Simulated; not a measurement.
## Lattice dynamics of EuP (R-3m)

Aim: the phonons of EuP (R-3m) at a cell relaxed beforehand at this level.

Program: an electronic-structure code. Level of theory: DFT PBEsol+U, scalar-relativistic, plane waves, PAW. Results are calculated unless marked as measured.

### Step 1. Starting point

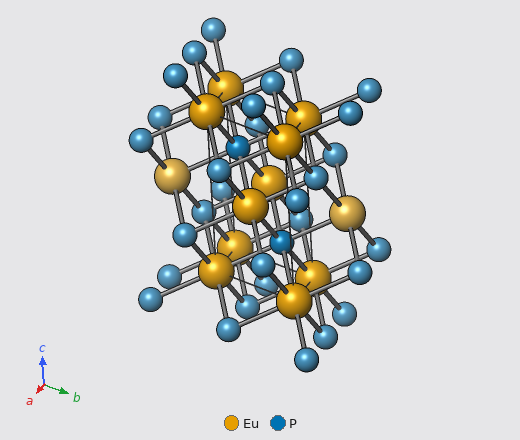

The starting structure, seen slightly off an axis (europium orange, phosphorus blue). Some periodic images of atoms are drawn too.

Structure file:

```cif
data_structure
_symmetry_space_group_name_H-M 'R-3m:H'
_symmetry_Int_Tables_number 166
_cell_length_a 4.1440
_cell_length_b 4.1440
_cell_length_c 10.2814
_cell_angle_alpha 90.000
_cell_angle_beta 90.000
_cell_angle_gamma 120.000
_cell_volume 152.91
loop_
_atom_site_label
_atom_site_type_symbol
_atom_site_symmetry_multiplicity
_atom_site_Wyckoff_symbol
_atom_site_fract_x
_atom_site_fract_y
_atom_site_fract_z
_atom_site_occupancy
Eu1 Eu 3 a 0.00000 0.00000 0.00000 1
P1 P 3 b 0.33333 0.66667 0.16667 1
```

### Step 2. Linear response at the zone centre

The cell comes from relaxations at this level that are not shown. The zone centre is the only wavevector solved here; it holds the modes that light can see, as far as symmetry allows. No field response is asked, since the mesh shows no gap.

The input, input.yaml:

```yaml
crystal:
  lattice:
    - [2.9302559621, 0.0, -2.9302559621]
    - [2.9302559621, -2.9302559621, 0.0]
    - [-2.9805726459, -2.9805726459, -5.910828608]
  atoms:
    - { symbol: Eu, position: [0.0, 0.5, 0.5], spin: -7.41 }
    - { symbol: Eu, position: [0.0, 0.0, 0.0], spin: 7.41 }
    - { symbol: P, position: [0.5, 0.25, 0.75] }
    - { symbol: P, position: [0.5, 0.75, 0.25] }
kpoints:
  mp_grid: { grid: [12, 12, 12] }
hamiltonian:
  xc: pbesol
  hubbard: { sites: [{ species: Eu, l: f, u_eff: 6.0 }] }
scf:
  occupations: { method: gaussian, width: 0.15 }
  convergence: { dr2_threshold: 1.0e-10 }
output:
  eigenvalues: true
  populations: true
magnetization:
  spin_polarized: true
phonons:
  method: dfpt
```

Started as:

```bash
> dft run input.yaml --threads 8 --pin off --max-ram 14336MiB --backend cpu --events-out ev --progress --plain --runs-dir out
```

Numbers of over 12 decimals in the logs are rounded to 6 here.

The program printed:

```text
Eu: projections on atomic orbitals take those of the free atom [Kr 4d10] 4f7 5s2 5p6 5d0 6s2, of charge +0.00 (hamiltonian.pseudopotentials.projection_atoms); the dataset's partial waves leave at most 1.0e-3 of an orbital's norm unspanned inside its sphere
P: projections on atomic orbitals take those of the free atom [Ne] 3s2 3p3, of charge +0.00 (hamiltonian.pseudopotentials.projection_atoms); the dataset's partial waves leave at most 1.0e-7 of an orbital's norm unspanned inside its sphere
Engine: dft, aarch64-unknown-linux-gnu
Pseudopotentials: kind: paw
Pseudopotential: Eu, paw, valence charge 17, recommended cutoff 420 eV (normal), Eu.paw
Pseudopotential: P, paw, valence charge 5, recommended cutoff 420 eV (normal), P.paw
Functional definition: PBEsol
  exchange = pbesol_x
  correlation = pbesol_c
Crystal: 4 atoms, lattice volume = 101.938 Å³
Basis set: ecut = 420 eV, 1937 PW (Γ), exchange–correlation on 100×100×100 points (8 copies of the dense FFT grid, shifted against one another)
Bands: 38, of which v1, the nominal top of the filled ones, is band 22 counted from 1 (21 counted from 0)
Symmetry: 12 space group operations
Space group: R-3m (ITA 166), of the structure as read, at distance tolerance 4.7e-5 Å
Magnetic group: BNS 166.102 (UNI 1332), of the structure as read, at distance tolerance 4.7e-5 Å
k-points: 189 of 1728
Non-local potential: Eu, projectors of the file, l = 0: 3, l = 1: 2, l = 2: 2, l = 3: 3
Non-local potential: P, projectors of the file, l = 0: 2, l = 1: 2, l = 2: 2
PAW form: soft (Blöchl's): semilocal exchange-correlation on the pseudo side does not see the compensation charge
PAW frozen core: Eu, regenerated for the run's functional, and the local potential with it (the file was generated under x = pbe(κ = 0.804, μ = 0.219515), c = pbe(β = 0.066725))
PAW frozen core: P, regenerated for the run's functional, and the local potential with it (the file was generated under x = pbe(κ = 0.804, μ = 0.219515), c = pbe(β = 0.066725))
PAW one-centre angular grid: Eu, 590 points (default); XC on 64 Gauss nodes
PAW one-centre angular grid: P, 110 points (default); XC on 64 Gauss nodes
Initial density: superposition of atomic densities (chi_scale 0.1, normalization cell)
Starting magnetic order: antiferromagnet; a translation exchanges its spin sublattices: spin-degenerate at every k-point
Initial wavefunctions: pseudopotential atomic-orbital guess
Functional: x = pbesol(κ = 0.804, μ = 0.123457), c = pbesol(β = 0.046)
Initial density: handed on by an earlier stage of this run
SCF 1 converged in 12 iterations: F = -18811.795717 eV  dr2 = 2.51e-11
  greatest PAW one-centre occupation: 1.000 electrons in one spin orbital (limit 2), on the Eu atom at site 0 (counted from 0), in its partial waves of l = 0
Bands: 36, of which v1, the nominal top of the filled ones, is band 22 counted from 1 (21 counted from 0)
k-points: 476 of 1728 (irreducible under 2 space group operations, time reversal used)
Initial density: read from a saved state, or passed on in memory by an earlier SCF of this step, an earlier step, the calling program or the single point that the run made first
Stability of the state it starts from, as read at its close in the collinear treatment: not read negative (Ritz values of 1 − χ₀K, real part plus size of imaginary part, from 0.74 to 0.99, by its mixing steps under the symmetry group of the SCF that read it); nothing settles its magnetic order
Starting moments: Σ|m| = 14.82 μB on 2 of 4 sites; this step starts from the density that it was given
the translation (0, 0.5, 0.5) carries every atom to within crystal.symmetry.tolerance of an atom of its element with the starting moment reversed, but both spin channels are solved: the run starts from a saved state that isn't shown to keep it, or this solve from the single point that its walk made first
iter 1 solved again at ethr=6.25e-8 eV; its pass at ethr=3.10e-3 eV (dr2=2.75e-5 eV) is discarded
SCF iter   1: F=—  HF=-18811.795717 eV  |F-HF|=—  |Δ(HF+E_count)|=         —  Δρ=2.63e-7 (↑2.16e-7 ↓2.63e-7)  dr2=2.39e-10  dr2_m=1.94e-11  M=-0.000 μB ∫|m|=14.068 μB  β_m=0.30  ethr=6.25e-8  ⟨swp⟩=4.4  Hψ=292589  notcnv=0
eigensolver tolerance schedule: the retry pair's looser diagonalisation over-reported the residual by 114797.05 of it (diagonalisation noise at an unbounded share of the residual, at the tolerance the schedule requests for it); recorded, not acted on — ethr = c·dr2/N_el stays at c = 1.0e-1
preconditioner: auto → Kerker (q_TF=auto, 2.372 Å⁻¹)  [metal: Δε(μ)=0.006 eV  Ē_g=12.526 eV  σ=0.150 eV  W_gap=0.02  n_scr=28 (ndim 8)  ℏωp=23.3 eV  f_vac=0.000  D(μ)=3.92/eV (n_scr^D=28)]
spin=Collinear: Kerker preconditioning applied to the charge; magnetization (m = ρ↑ − ρ↓) channel mixes plain (no charge-response kernel on spin).
SCF iter   2: F=—  HF=-18811.795717 eV  |F-HF|=—  |Δ(HF+E_count)|=   5.87e-8  Δρ=7.23e-8 (↑6.83e-8 ↓7.23e-8)  dr2=1.34e-11  dr2_m=2.20e-12  M=0.000 μB ∫|m|=14.068 μB  β_m=0.28  ethr=1.00e-12  ⟨swp⟩=14.5  Hψ=309558  notcnv=0
SCF iter   3: F=-18811.795717 eV  HF=-18811.795717 eV  |F-HF|=0.00e0  |Δ(HF+E_count)|=    0.00e0  Δρ=4.78e-8 (↑4.78e-8 ↓4.19e-8)  dr2=7.16e-12  dr2_m=7.82e-13  M=-0.000 μB ∫|m|=14.068 μB  ethr=1.00e-12  ⟨swp⟩=4.9  Hψ=136198  notcnv=0
SCF 2 converged in 3 iterations: F = -18811.795717 eV  dr2 = 7.16e-12
DFPT response loops at Γ: preconditioner auto → Kerker (q_TF=auto, 2.372 Å⁻¹) (partly filled bands, converged f_vac=0.000); β = 1.00, the filter's whole step (`scf.mixing.beta` (0.30) is not read by the response loops under this deck's `scf.mixing.preconditioner`; to damp them name `kerker` or `kerker_dos`, under which they read `scf.mixing.beta`, and type it under 1.00, their step now; both keys bind the ground state too); Broyden in place of MSR1
SCF converged after 3 iterations
Magnetization: -0.0000 μB (22.0000 up, 22.0000 down)
Absolute magnetization: 14.0699 μB (∫|ρ↑−ρ↓|, with the PAW one-centre terms)
Spin contamination: 6.9761 ħ² per cell (⟨S²⟩ above its minimum at these occupations)
Per-site moments (μB) at R_I (Å): [(-6.736371, 1.213942), (6.736370, 1.213942), (-2.2908244251929825e-7, 1.213942), (-2.290824420226017e-7, 1.213942)]
Free energy (F): -18811.795717 eV
Harris-Foulkes:  -18811.795717 eV  (|F-HF|=0.00e0)
Internal energy: -18811.751656 eV  (E = F + TS)
E sigma→0 (E₀):  -18811.773686 eV
Entropy (-TS):   -0.044061 eV (-11.015 meV/atom)
Fermi energy:    8.781788 eV
--- Per-component energies (eV) ---
  E_band       = -30.023210
  E_kinetic    = 850.609689
  E_local      = -4224.619936  (includes V_loc(G=0)·N_el)
  E_nonlocal   = 1011.851908
  E_hartree    = 1679.443519
  E_xc         = -476.765015
  E_vxc        = -529.840862  (∫ρ·V_xc dr)
  E_hubbard    = 1.074529  (on-site DFT+U / exact-exchange correction)
  E_vhub       = -38.882235  (the Hubbard potential's part of the band-sum identity)
  E_paw        = -13679.128425  (= ΣΔE_a)
  E_vpaw       = -458.028907  (= ΣTr[D̂ρ^β])
  E_aug_tail   = 0.000006  (compensation charges beyond the density's cutoff)
  E_ewald      = -3975.483785
  E_core_change = 1.265854  (= ΣΔE_core)
  E_smearing   = -0.044061  (= −TS)
  E_closure    = -0.000000  (closes the sum)
  Σ components = -18811.795717   (vs F -18811.795717, Δ=0.00e0)
--- Band table (eV; the first three rows and the last of 952) ---
  k-point 0 ↑: bands = [... 18 lower, 7.8346, 7.8346, 9.9964, 10.0579, 10.0579, 11.7869, 11.9050, 11.9050, ... 10 higher]
  k-point 1 ↑: bands = [... 18 lower, 7.8677, 7.8677, 9.8663, 9.9861, 9.9861, 11.8381, 11.9438, 11.9438, ... 10 higher]
  k-point 2 ↑: bands = [... 18 lower, 7.9533, 7.9533, 9.5478, 9.8017, 9.8017, 11.9373, 12.0470, 12.0470, ... 10 higher]
  k-point 475 ↓: bands = [... 18 lower, 7.7412, 7.8016, 7.8162, 9.2653, 9.3381, 9.8058, 13.9106, 14.0656, ... 10 higher]
Occupation matrices written to <dir>
--- Phonons (Γ-DFPT): 3 representative perturbations + reference, on 476 of 1728 k-points (Σ response iterations 40) ---
  k mesh reduced under 2 symmetry operations, with k and −k counted as one. Each operation leaves every solved perturbation unchanged. A smaller set is not considered because the run has a Hubbard term
  ASR residual: 3.662e-5 → 0.000e0 eV/Å²; symmetrization residual: 1.635e-7 eV/Å²
  ASR residual per site (eV/Å²): 1.05e-5 3.66e-5 2.22e-5 2.22e-5
  Γ frequencies (cm⁻¹): 0.00 0.00 0.00 99.80 99.80 119.60 175.13 176.20 176.20 221.68 222.20 222.20
  non-analytic LO–TO correction: not included (Born effective charges unavailable; polar crystals: no LO–TO splitting at Γ)
--- Löwdin populations: 4 sites ---
  site symbol       q [e]    m [muB]
     0     Eu     16.9717    -6.9992
     1     Eu     16.9717     6.9992
     2      P      5.0013    -0.0000
     3      P      5.0013    -0.0000
  spilling = 0.001227 (of n_electrons = 44.000000)
```

Elapsed: 10 min, on 8 threads of Arm Neoverse V2, shared host; peak memory 8.4 GiB.

This step gave:

```
absolute magnetization                                  : 14.07 μB
site moments                                            : -6.736, 6.736, -2.29e-7, -2.29e-7 μB
volume per atom                                         : 25.48 Å³
gap on the k-mesh                                       : 0 eV
sum-rule residual before enforcement                    : 3.66e-5 eV/Å²
highest optical mode at the zone centre (no LO-TO term) : 222.2 cm⁻¹
lowest optical zone-centre mode                         : 99.8 cm⁻¹
```

Patterns of degenerate modes are one choice out of their space. The modes at Γ (shares of kinetic energy by element, %):

| mode | frequency (cm⁻¹) | Eu % | P % |
| --- | --- | --- | --- |
| 1 | 0.0 | 83 | 17 |
| 2 | 0.0 | 83 | 17 |
| 3 | 0.0 | 83 | 17 |
| 4 | 99.8 | 100 | 0 |
| 5 | 99.8 | 100 | 0 |
| 6 | 119.6 | 100 | 0 |
| 7 | 175.1 | 0 | 100 |
| 8 | 176.2 | 0 | 100 |
| 9 | 176.2 | 0 | 100 |
| 10 | 221.7 | 17 | 83 |
| 11 | 222.2 | 17 | 83 |
| 12 | 222.2 | 17 | 83 |

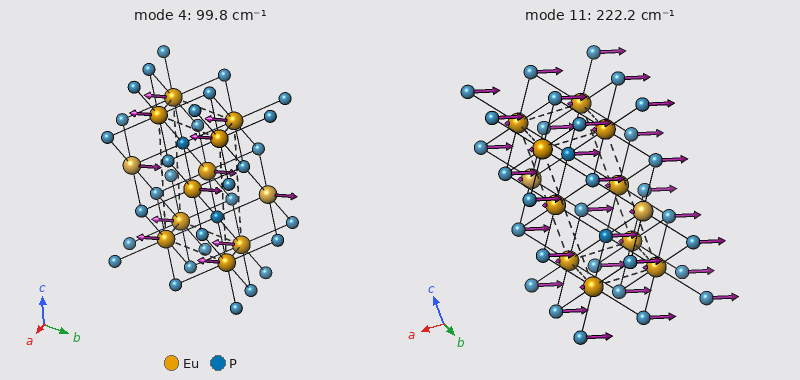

Displacement patterns of modes 4 and 11 at Γ; arrows are exaggerated. Some periodic images of atoms are drawn too.

Before it was imposed, the acoustic sum rule was missed by 3.7e-5 eV/Å². Small misses are needed for a sound result but don't prove that mesh and cutoff are converged. The lowest optical mode is real, 99.8 cm⁻¹.

### Step 3. Results

* space group (within 0.01 Å): R-3m
* volume per atom: 25.5 Å³
* electronic character: no gap on this mesh
* highest optical mode at the zone centre (no LO-TO term): 222 cm⁻¹
* lowest optical zone-centre mode: 99.8 cm⁻¹
* imaginary modes at Γ (the only wavevector solved): none
* net magnetic moment of the cell as run: -6.6e-7 μB

What this shows: No mode at the zone centre of the cell as run is imaginary. The optical modes at Γ span 100 to 222 cm⁻¹. No dispersion was computed. The highest mode in this list at Γ, 222.2 cm⁻¹, is mostly motion of P (83 % of the kinetic energy). The magnetic order is imposed (antiferromagnetic, q = (0.5, 0.5, 0.5), in the reciprocal basis of the primitive cell) and the runs use its cell of 4 atoms, a multiple of the chemical cell, so that Γ here also holds zone-boundary modes of the chemical cell; it can lower the symmetry of the database entry. The magnetic state is the one that the run reached from its starting moments; a lower one was not ruled out. With no gap, or one that is small against the smearing, the frequencies hang on the k mesh and the smearing, most of all near Kohn anomalies. Spin-orbit coupling is left out, which can matter for the heavy elements here. These are harmonic frequencies at zero temperature: anharmonic shifts, linewidths and thermal expansion are left out.

[Logs are printed without paths, hosts, clocks, repeated set-up lines and the standing remarks that a program may print on its own settings, such as how far it seeks lower states.]

[Hosts, paths, dates, database ids (printed as entryN), source tags and the programs' standing remarks are cut or masked in the printed files.]
